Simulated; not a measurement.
# Quasiparticle gap of CaSnO3 (R-3), part 2 of 2

How far does one-shot GW move the HSE06 gap of CaSnO3 (R-3)?

HSE06, then G0W0 on it, plane waves, PAW. Known limits of the many-body steps: finite bands, screening cutoff and k mesh; no spin-orbit coupling in G0W0.

So far. Step 2 (The starting point: HSE06): Over mesh and listed points the gap is 5.028 eV, from k = (0.167, 0.333, -0.167) to k = Γ. The least direct gap found is 5.331 eV, at k = Γ. On the 4×4×4 mesh alone the same run gives 5.038 eV, so that mesh misses an edge of HSE06: 5.038 − 5.028 = +0.010 eV.

In doubt: masses and optical values from hybrid runs of this build are listed as unsure (step 3), which bears on the screening that GW takes from such a start.

## (3) G0W0 on the 4×4×4 mesh

G0W0 replaces the xc potential by a self-energy built once from the orbitals of the start. Levels are corrected in the window of bands that the input names, at points of the mesh.

This step: G0W0 on HSE06, plane waves, PAW.

File input.yaml:

```yaml
crystal:
  lattice:
    - [2.7435189152, 1.5839713842, 5.0955018022]
    - [-2.7435189152, 1.5839713842, 5.0955018022]
    - [0.0, -3.1679427685, 5.0955018022]
  atoms:
    - { symbol: Ca, position: [0.633, 0.633, 0.633] }
    - { symbol: Ca, position: [0.367, 0.367, 0.367] }
    - { symbol: Sn, position: [0.8447, 0.8447, 0.8447] }
    - { symbol: Sn, position: [0.1553, 0.1553, 0.1553] }
    - { symbol: O, position: [0.8, 0.04, 0.447] }
    - { symbol: O, position: [0.04, 0.447, 0.8] }
    - { symbol: O, position: [0.447, 0.8, 0.04] }
    - { symbol: O, position: [0.2, 0.96, 0.553] }
    - { symbol: O, position: [0.96, 0.553, 0.2] }
    - { symbol: O, position: [0.553, 0.2, 0.96] }
kpoints:
  mp_grid: { grid: [4, 4, 4] }
hamiltonian:
  xc: hse06
  pseudopotentials: { kind: paw, source: dft }
scf:
  occupations: { method: fixed }
gw:
  n_empty_bands: 853
  ecut_chi: 200
  qp_bands: [v2, c2]
  qp_kpoints: band_edges
  screening: { model: contour_deformation }
```

On the command line:

```
> dft run input.yaml --threads 3 --pin off --max-ram 64512MiB --backend cuda --events-out ev --progress --plain --runs-dir out --devices 1 --max-vram 24GiB  # rebuilt from the run's record
```

Numbers of over 12 decimals in the logs are rounded to 6 here.

The log of the run:

```text
GPUs: using 1 of 1 available (devices: 1).
[...]
GPU FFT provider: cuFFT
GPU libraries: cuBLAS 13.8.2, cuFFT 12.4.0, cuSOLVER 12.3.4
Crystal: 10 atoms, lattice volume = 132.860 Å³
Basis set: ecut = 930 eV, 8575 PW (Γ)
Bands: 60, of which v1, the nominal top of the filled ones, is band 50 counted from 1 (49 counted from 0)
Symmetry: 6 space group operations
[...]
k-points: 14 of 64
[...]
GPU buffer pool allocated for 373248 grid points (all kernels)
[...]
SCF iter   1: F=—  HF=-26499.190286 eV  |F-HF|=—  |Δ(HF+E_count)|=         —  Δρ=7.60e-2  dr2=1.05e1  ethr=1.00e-1  ⟨swp⟩=7.7  Hψ=2879  notcnv=0
[...]
SCF iter   6: F=-26495.880405 eV  HF=-26495.880279 eV  |F-HF|=1.26e-4  |Δ(HF+E_count)|=   9.90e-4  Δρ=3.82e-4  dr2=9.26e-5  ethr=3.72e-6  ⟨swp⟩=3.0  Hψ=2155  notcnv=0
SCF 1 stopped early in 6 iterations: F = -26495.880405 eV  dr2 = 9.26e-5
[...]
GPU FFT provider: cuFFT
GPU libraries: cuBLAS 13.8.2, cuFFT 12.4.0, cuSOLVER 12.3.4
[...]
GPU buffer pool allocated for 373248 grid points (all kernels)
[...]
Frozen-core exchange: fock
SCF iter   1: F=—  HF=-26504.804132 eV  |F-HF|=—  |Δ(HF+E_count)|=         —  Δρ=9.53e-3  dr2=1.05e-1  ethr=9.26e-7  ⟨swp⟩=8.8  Hψ=5153  notcnv=0
[...]
SCF iter   6: F=-26504.807762 eV  HF=-26504.807763 eV  |F-HF|=9.50e-7  |Δ(HF+E_count)|=   1.65e-5  Δρ=3.38e-5  dr2=2.65e-6  ethr=4.53e-8  ⟨swp⟩=3.0  Hψ=2266  notcnv=0
SCF 2 stopped early in 6 iterations: F = -26504.807762 eV  dr2 = 2.65e-6
[...]
hybrid outer 1: dexx = +4.261e-2 eV, tail = 3.80e-5 eV
GPU FFT provider: cuFFT
GPU libraries: cuBLAS 13.8.2, cuFFT 12.4.0, cuSOLVER 12.3.4
GPU buffer pool allocated for 373248 grid points (all kernels)
[...]
Frozen-core exchange: fock
SCF iter   1: F=—  HF=-26504.807661 eV  |F-HF|=—  |Δ(HF+E_count)|=         —  Δρ=5.27e-5  dr2=1.58e-6  ethr=1.90e-7  ⟨swp⟩=5.0  Hψ=2145  notcnv=0
[...]
SCF iter   2: F=-26504.807661 eV  HF=-26504.807661 eV  |F-HF|=6.46e-9  |Δ(HF+E_count)|=   1.33e-7  Δρ=1.58e-5  dr2=9.51e-8  ethr=4.92e-11  ⟨swp⟩=3.4  Hψ=4847  notcnv=0
SCF 3 converged in 2 iterations: F = -26504.807661 eV  dr2 = 9.51e-8
[...]
the search or the solves at the SCF's close seem to have found levels that the self-consistency loop had missed (the run counts 1). By its estimate they hold under 1e-12 electrons; where the run keeps them, the occupations were computed again with them
[...]
NSCF: frozen V_eff on 14 k-points
Exchange-term sweep: 0 of 14 (spin, k) points
Exchange-term sweep: 1 of 14 (spin, k) points
Exchange-term sweep: 2 of 14 (spin, k) points
Exchange-term sweep: 3 of 14 (spin, k) points
Exchange-term sweep: 4 of 14 (spin, k) points
Exchange-term sweep: 5 of 14 (spin, k) points
Exchange-term sweep: 6 of 14 (spin, k) points
Exchange-term sweep: 7 of 14 (spin, k) points
Exchange-term sweep: 8 of 14 (spin, k) points
Exchange-term sweep: 9 of 14 (spin, k) points
Exchange-term sweep: 10 of 14 (spin, k) points
Exchange-term sweep: 11 of 14 (spin, k) points
Exchange-term sweep: 12 of 14 (spin, k) points
Exchange-term sweep: 13 of 14 (spin, k) points
Exchange-term sweep: 14 of 14 (spin, k) points
G₀W₀ screening: q 1/14
[... further progress lines ...]
[...]
Free energy (F): -26504.807662 eV
Frozen-core exchange: fock
[...]
Internal energy: -26504.807662 eV  (E = F + TS)
E sigma→0 (E₀):  -26504.807662 eV
Fermi energy:    7.456746 eV
[...]
--- Band table (eV; the first three rows and the last of 14) ---
  k-point 0: bands = [... 46 lower, 7.1004, 7.1105, 7.1641, 7.1641, 12.5022, 16.0547, 16.3249, 16.3249]
  k-point 1: bands = [... 46 lower, 7.1105, 7.1467, 7.2457, 7.3832, 13.5742, 15.7707, 16.0060, 16.1449]
  k-point 2: bands = [... 46 lower, 7.1905, 7.2224, 7.2421, 7.2440, 14.9931, 15.6020, 16.0363, 16.0830]
  k-point 13: bands = [... 46 lower, 7.2695, 7.2695, 7.2704, 7.2704, 14.0143, 15.7349, 16.5455, 16.5455]
  guard bands above this table: 6 of the run's 60 bands. The solve was not asked for them (output.publish_guard_bands: true or output.eigenvalues: true publishes all)
--- G₀W₀: contour deformation, 6 samples at zero and on the imaginary axis and 2 off it, 64 q-points, 853 empty bands' worth ---
  eigenvalues of the whole cell's RPA ε∞ on this k-mesh (on a slab, of 1 + 4πα/V) = 2.7562, 3.0166, 3.0166; static W/v taken at q = 0 is 0.340791
  bands read: the sum over 903 bands ends inside a degenerate multiplet in 1 slot, whose members it reads at an even weight; the widest, k=8: bands 903 to 904 (counted from 1) at 1/2 each
  gw.qp_kpoints: band_edges: 14 of 14 stored k-points solved, in 1 pass; an edge of the gap read off the rows below is read off those points alone
    ik  band        ε_KS         Σx   Σc(E_QP)       V_xc       Z   E_QP_lin       E_QP  E_QP is
     0    49      7.1641   -26.0904     3.6782   -21.9088  0.7984     6.6586     6.6608  root
     0    50      7.1641   -26.0904     3.6782   -21.9088  0.7984     6.6586     6.6608  root
     0    51     12.5022   -10.5712    -3.4963   -14.5800  0.8581    13.0159    13.0147  root
     0    52     16.0547    -7.1262    -4.4753   -12.5865  0.8502    17.0468    17.0397  root
     1    49      7.2457   -26.1694     3.6869   -21.9920  0.7977     6.7532     6.7552  root
     1    50      7.3832   -26.4855     3.6400   -22.3676  0.7989     6.9034     6.9052  root
     1    51     13.5742   -11.5943    -3.5546   -15.7599  0.8498    14.1869    14.1852  root
     1    52     15.7707    -6.9031    -4.3664   -12.1595  0.8550    16.6662    16.6607  root
     2    49      7.2421   -26.1712     3.7935   -21.8686  0.7973     6.7308     6.7330  root
     2    50      7.2440   -26.0005     3.8492   -21.6429  0.7955     6.7333     6.7356  root
     2    51     14.9931   -11.9970    -3.9522   -16.6973  0.8421    15.7443    15.7411  root
     2    52     15.6020    -8.3849    -4.3287   -13.5701  0.8527    16.4633    16.4585  root
     3    49      7.3097   -26.2929     3.6632   -22.1391  0.7984     6.8171     6.8191  root
     3    50      7.4567   -26.5024     3.7127   -22.3083  0.7981     6.9733     6.9753  root
     3    51     13.6957   -11.7054    -3.6204   -15.9670  0.8493    14.3389    14.3369  root
     3    52     15.5981    -6.7948    -4.3626   -12.0413  0.8563    16.4872    16.4819  root
     4    49      7.3301   -26.3575     3.6649   -22.2148  0.7983     6.8504     6.8523  root
     4    50      7.4252   -26.3320     3.7581   -22.0814  0.7973     6.9307     6.9327  root
     4    51     14.8501   -11.7948    -3.9739   -16.5353  0.8444    15.6200    15.6167  root
     4    52     15.4930    -7.2288    -4.3097   -12.3682  0.8566    16.3272    16.3227  root
     5    49      7.3284   -26.4169     3.5850   -22.3587  0.7995     6.8533     6.8552  root
     5    50      7.4240   -26.4055     3.7509   -22.1660  0.7973     6.9334     6.9354  root
     5    51     14.6682   -11.5636    -3.8989   -16.1913  0.8456    15.4000    15.3971  root
     5    52     15.5786    -6.8548    -4.2780   -11.9646  0.8562    16.4150    16.4104  root
     6    49      7.2641   -26.3920     3.6305   -22.2768  0.7994     6.7776     6.7795  root
     6    50      7.4308   -26.4844     3.6950   -22.3088  0.7983     6.9483     6.9502  root
     6    51     14.9020   -11.6631    -4.0614   -16.5205  0.8453    15.7016    15.6980  root
     6    52     15.6987    -7.2508    -4.3369   -12.4732  0.8533    16.5895    16.5842  root
     7    49      7.2278   -26.3529     3.7451   -22.1221  0.7974     6.7401     6.7421  root
     7    50      7.2371   -26.0290     3.8421   -21.6748  0.7961     6.7227     6.7250  root
     7    51     15.0630   -12.1197    -4.2105   -17.1928  0.8442    15.9299    15.9256  root
     7    52     15.2919    -7.4585    -4.3451   -12.6747  0.8569    16.1679    16.1630  root
     8    49      7.2821   -26.4177     3.6391   -22.2916  0.7992     6.7931     6.7951  root
     8    50      7.2821   -26.4177     3.6391   -22.2916  0.7992     6.7931     6.7951  root
     8    51     13.1846   -11.5481    -3.5366   -15.6802  0.8521    13.7816    13.7800  root
     8    52     15.9229    -8.9499    -4.3006   -14.1263  0.8493    16.8037    16.7987  root
     9    49      7.2822   -26.3189     3.6649   -22.1700  0.7986     6.7962     6.7982  root
     9    50      7.4083   -26.3626     3.7279   -22.1424  0.7978     6.9139     6.9160  root
     9    51     14.2351   -12.4309    -3.7732   -16.9274  0.8449    14.9611    14.9585  root
     9    52     15.7519    -8.2244    -4.2964   -13.3825  0.8514    16.6185    16.6136  root
[...]
11    49      7.3673   -26.4421     3.6572   -22.2985  0.7991     6.8789     6.8809  root
    11    50      7.4322   -26.4161     3.7147   -22.2171  0.7978     6.9460     6.9480  root
    11    51     14.3843   -12.5586    -3.9159   -17.2618  0.8444    15.1748    15.1716  root
    11    52     15.8241    -7.0653    -4.2762   -12.1887  0.8535    16.6763    16.6714  root
    12    49      7.2623   -26.3028     3.6825   -22.1326  0.7985     6.7727     6.7747  root
    12    50      7.3592   -26.3292     3.6816   -22.1571  0.7984     6.8667     6.8687  root
    12    51     15.1170   -11.3305    -4.2402   -16.4519  0.8461    16.0027    15.9981  root
    12    52     15.4973    -9.8363    -4.3165   -15.0390  0.8472    16.3884    16.3834  root
    13    49      7.2704   -26.4817     3.6724   -22.3317  0.7983     6.7909     6.7928  root
    13    50      7.2704   -26.4817     3.6724   -22.3317  0.7983     6.7909     6.7928  root
    13    51     14.0143   -12.7606    -3.7816   -17.2704  0.8451    14.7451    14.7425  root
    13    52     15.7349    -9.4986    -3.7447   -13.8058  0.8490    16.2992    16.2974  root
```

It took 7 min on 1 × NVIDIA H100 80GB HBM3 (shared by 3 runs) with 3 threads of AMD EPYC 7R13 (Zen 3), shared host; peak memory 6.1 GiB; 11 min of CPU time.

This step gave:

- bands summed: 903
- RPA ε∞ on this mesh (eigenvalues): 2.756, 3.017, 3.017
- plane waves in the screening matrix: 851
- q-points in the mesh: 64
- G0W0 gap over the corrected points: 6.039 eV
- k of the valence top: 0, 0.25, 0.25
- k of the conduction bottom: 0, 0, 0
- starting gap on the mesh: 5.045 eV
- Z at the valence top: 0.7981
- Z at the conduction bottom: 0.8581
- least direct G0W0 gap over the corrected points: 6.354 eV

Over all 14 irreducible mesh points the G0W0 gap is 6.039 eV, from k = (0.000, 0.250, 0.250) to k = Γ. The HSE06 gap of this run on the mesh is 5.045 eV. The two states that bound the G0W0 gap lie that far apart at the start, so the correction of the gap is 6.039 − 5.045 = +0.994 eV. The start of this run differs from the step before in files (soft_2 PAW and hard PAW) and plane-wave cutoff (420 eV and 930 eV).

Labels follow the order of the start: v1 is the top filled band, c1 the lowest empty one; levels that stay degenerate share a row, the window can cut a multiplet, doubted levels are not marked in this list, bands outside the window were not corrected, and the list may be a part of the corrected levels. The levels before and after the correction (eV, zero at the valence-band top of each column):

|  | conduction bottom | valence top |
| --- | --- | --- |
| HSE06 | 5.05 | 0.00 |
| G0W0 | 6.04 | 0.00 |

|  | level | occupation | energy (eV) |
| --- | --- | --- | --- |
| HSE06 | Γ v2-v1 | 2 | -0.293 |
| HSE06 | Γ c1 | 0 | 5.045 |
| HSE06 | Γ c2 | 0 | 8.598 |
| HSE06 | (0 0.25 0.25) v2 | 2 | -0.147 |
| HSE06 | (0 0.25 0.25) v1 | 2 | 0.000 |
| HSE06 | (0 0.25 0.25) c1 | 0 | 6.239 |
| HSE06 | (0 0.25 0.25) c2 | 0 | 8.141 |
| G0W0 | Γ v2-v1 | 2 | -0.314 |
| G0W0 | Γ c1 | 0 | 6.039 |
| G0W0 | Γ c2 | 0 | 10.064 |
| G0W0 | (0 0.25 0.25) v2 | 2 | -0.156 |
| G0W0 | (0 0.25 0.25) v1 | 2 | 0.000 |
| G0W0 | (0 0.25 0.25) c1 | 0 | 7.362 |
| G0W0 | (0 0.25 0.25) c2 | 0 | 9.507 |

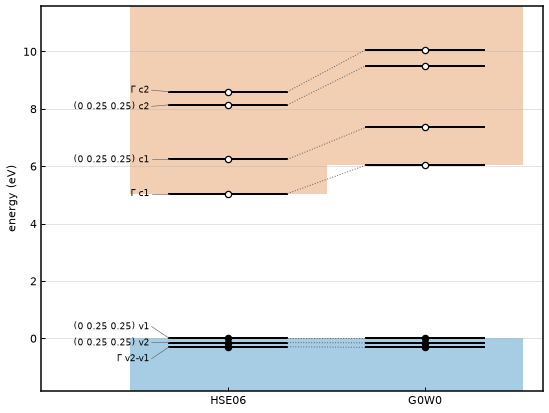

Levels before and after the correction. Shaded: valence and conduction bands. Filled marks are occupied levels, open marks empty ones.

The parts of the quasiparticle energy for the two states that bound the G0W0 gap, in eV on the run's own scale (QP = start + Σx + Σc − Vxc, with Σc at the quasiparticle energy):

| edge | k | band | start | Σx | Σc | Vxc | Z | QP |
| --- | --- | --- | --- | --- | --- | --- | --- | --- |
| valence top | (0.000, 0.250, 0.250) | 50 | 7.457 | −26.502 | 3.713 | −22.308 | 0.798 | 6.975 |
| conduction bottom | Γ | 51 | 12.502 | −10.571 | −3.496 | −14.580 | 0.858 | 13.015 |

For a hybrid start, Vxc holds its share of exact exchange.

## (4) The runs together

Each gap is the least one over the points named; times are wall times on shared hosts, not benchmarks. A G0W0 time includes the run's own self-consistent start. Runs with listed points see these and the mesh alone, so an edge that moves elsewhere is missed.

| level | mesh | files, cutoff | bands summed, screening | points | gap (eV) | valence top | conduction bottom | least direct gap (eV) | time |
| --- | --- | --- | --- | --- | --- | --- | --- | --- | --- |
| HSE06 | 4×4×4 | soft_2 PAW, 420 eV | - | mesh and listed points | 5.028 | (0.167, 0.333, -0.167) | Γ | 5.331 | 30 s |
| G0W0@HSE06 | 4×4×4 | hard PAW, 930 eV | 903, 200 eV | all 14 irreducible mesh points | 6.039 | (0.000, 0.250, 0.250) | Γ | 6.354 | 7 min |

## (5) What came out

| Property | Result |
| --- | --- |
| HSE06 gap over mesh and listed points | 5.028 eV, from k = (0.167, 0.333, -0.167) to k = Γ |
| G0W0@HSE06 gap over all 14 irreducible mesh points | 6.039 eV, from k = (0.000, 0.250, 0.250) to k = Γ |
| GW settings | 4×4×4 mesh, 853 empty bands, screening to 200 eV, hard PAW files |
| known limits | finite bands, screening cutoff and k mesh; no spin-orbit coupling in G0W0 |

Over all 14 irreducible mesh points the G0W0 gap is 6.039 eV, from k = (0.000, 0.250, 0.250) to k = Γ. The HSE06 gap of this run on the mesh is 5.045 eV. The two states that bound the G0W0 gap lie that far apart at the start, so the correction of the gap is 6.039 − 5.045 = +0.994 eV. The valence state moves by 6.975 − 7.457 = −0.482 eV and the conduction state by 13.015 − 12.502 = +0.513 eV, on the run's own scale; how far single levels stand from their limit in bands is not shown. Over mesh and listed points, HSE06 puts the valence top at k = (0.167, 0.333, -0.167), where no G0W0 correction was computed. The G0W0 gap over the whole zone is therefore not known from this run; at its settings it can only be equal to or under the 6.039 eV found, and no correction is carried over from another point. For the start itself the gap is 5.028 eV over mesh and listed points and 5.045 eV on the mesh of the G0W0 run, in runs that differ in files (soft_2 PAW and hard PAW) and plane-wave cutoff (420 eV and 930 eV). No second run with other bands and screening cutoff is shown, so the distance to the basis limit is not known. On another start, G0W0@LDA runs of this series (4×4×4 mesh, hard PAW; not shown as steps) give 5.094 eV with 446 bands and 120 eV, 5.238 eV with 903 bands and 200 eV and 5.308 eV with 1617 bands and 300 eV. G0W0 on other starts in this series, not shown as steps and not all at these settings: 5.238 eV on LDA (4×4×4, hard PAW, 903 bands, 200 eV). Two runs of this series at another level, not shown as steps, test spin-orbit coupling. LDA+SOC against LDA: 3.243 − 3.240 = +0.003 eV, with the same mesh, set of files (read in its fully relativistic form for the spin-orbit run) and cutoff, and both edges at the same k points. The spin-orbit run sees mesh and listed points alone, so its gap is an upper bound: the coupling can move an edge off these points, and the change over the zone, its sign included where it is small, is not known. What spin-orbit coupling does to the G0W0 levels was not computed, so no sum with the G0W0 gap is formed. The G0W0 runs are scalar-relativistic. No pair of G0W0 runs that differ in the mesh alone is shown (4×4×4 is a supercell whose nearest images lie 22 Å apart), so the error from the mesh is not known here. G0W0 is shown with one set of atomic data (hard PAW), so the error from the files is not known here.

[Paths, hosts, dates, memory and timing lines, banners, echoed tables and standing remarks are left out of the program output.]

[Logs are printed without paths, hosts, clocks, repeated set-up lines and the standing remarks that a program may print on its own settings, such as how far it seeks lower states.]

[Runs of the session that timed out or met a known fault of the program may be left out.]

[Cells called generated may have been cut or substituted from an entry of the Crystallography Open Database or the Materials Project.]

[Hosts, paths, dates, database ids (printed as entryN), source tags and the programs' standing remarks are cut or masked in the printed files.]

[Where an RPA ε∞ is given, it is that of the G0W0 mesh and is not shown converged in it. Names of k-points follow the symmetry that the program found, which can be lower than the space group named. Band edges on a path are those of the sampled points; other points can move an edge, and change direct to indirect where valleys lie close.]

[Hybrid gaps are those of their k-mesh and are not shown converged in it.]
